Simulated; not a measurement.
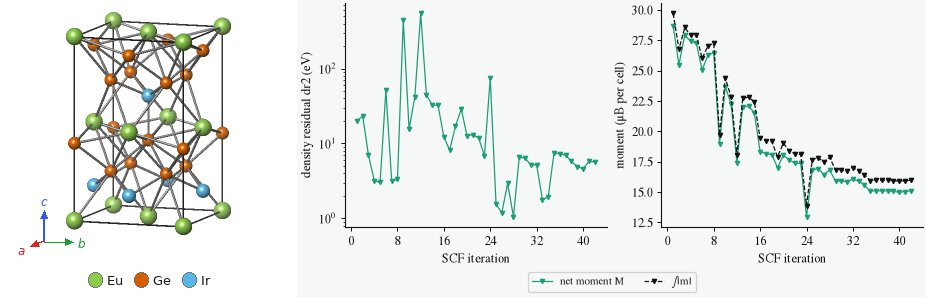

Beside the plot: the structure.

The plot shows the SCF iterations of a calculation: density residual dr2, magnetic moments. dr2 is the charge part; the magnetisation has a residual of its own.

Eu4Ge12Ir3 (defect cell, 19 atoms in the cell), run with an electronic-structure code.

```
crystal:
  lattice:
    - [4.4554977215, -4.4554977215, 0.0]
    - [-4.4554977215, -4.4554977215, 0.0]
    - [0.0, 0.0, -10.1344283936]
  atoms:
    - { symbol: Eu, position: [-0.0001867809, 0.0007805661, 1.0027947435], spin: 7.36 }
    - { symbol: Eu, position: [0.5000060246, 0.0011510369, 0.4968521228], spin: 7.36 }
    - { symbol: Eu, position: [0.5000505887, 0.5007605362, 0.9997546575], spin: 7.36 }
    - { symbol: Eu, position: [-0.0001308892, 0.5010894065, 0.4968065375], spin: 7.36 }
    - { symbol: Ge, position: [0.2470112564, 0.2478986868, 0.2582319618] }
    - { symbol: Ge, position: [0.7547363136, 0.2463285234, 0.7530836346] }
    - { symbol: Ge, position: [0.7531412938, 0.7539751111, 0.2581882264] }
    - { symbol: Ge, position: [0.2454928576, 0.7558542674, 0.7531225576] }
    - { symbol: Ge, position: [0.7532006998, 0.2477409628, 0.2582934773] }
    - { symbol: Ge, position: [0.2455747957, 0.2463109284, 0.7530132776] }
    - { symbol: Ge, position: [0.246933389, 0.7539544291, 0.2581937483] }
    - { symbol: Ge, position: [0.7548500837, 0.7555730637, 0.7532948719] }
    - { symbol: Ge, position: [3.18438e-05, 0.500789192, 0.9140063819] }
    - { symbol: Ge, position: [0.4999363278, 0.5011164514, 0.4134330763] }
    - { symbol: Ge, position: [0.4997642609, 1.000730262, 0.914052952] }
    - { symbol: Ge, position: [9.34618e-05, 1.0010131742, 0.4231344904] }
    - { symbol: Ir, position: [0.4999984781, 0.000863403, 0.1526696285] }
    - { symbol: Ir, position: [0.5001527873, 0.5011948856, 0.6534064429] }
    - { symbol: Ir, position: [8.63685e-05, 0.5008755299, 0.1526284407] }
basis:
  ecutwfc: 420
  xc_grid: 2
kpoints:
  mp_grid: { grid: [4, 4, 2], shift: [0.5, 0.5, 0.5] }
hamiltonian:
  xc: pbe
  hubbard: { sites: [{ species: Eu, l: f, u_eff: 8.0 }], double_counting: amf }
scf:
  occupations: { method: gaussian, width: 0.05 }
  lower_state_search: "off"
  algorithm: density_mixing
output:
  forces: true
  eigenvalues: true
magnetization:
  spin_polarized: true
```

Launched with:
```bash
dft run input.yaml --threads 8 --pin off --max-ram 14336MiB --backend cpu --events-out ev --progress --plain --runs-dir out
```

> Was self-consistency reached?

It was still iterating, at step 42, when the time limit ended it. After 4 sharp jumps up on the way, the residual stalls around 5 from about step 27 on. The program keeps the magnetisation out of the quasi-Newton mixer until iteration 11 and then restarts the mixer with it.

> What is the residual at the start and at the end?

It starts near 20 and ends near 6 eV.

> How do the moments develop?

The net moment goes from 28.7 to 15.1 μB per cell, with excursions between 13.0 and 28.7 on the way, though in an unconverged run this needn't be final.

The run behind this (19 atoms in its input) was stopped at its time limit after 2.7 min of wall time on 8 threads of Intel Xeon Platinum 8488C (Sapphire Rapids), with a peak memory of 4.2 GiB. The host was shared with other jobs. The program was a development build.
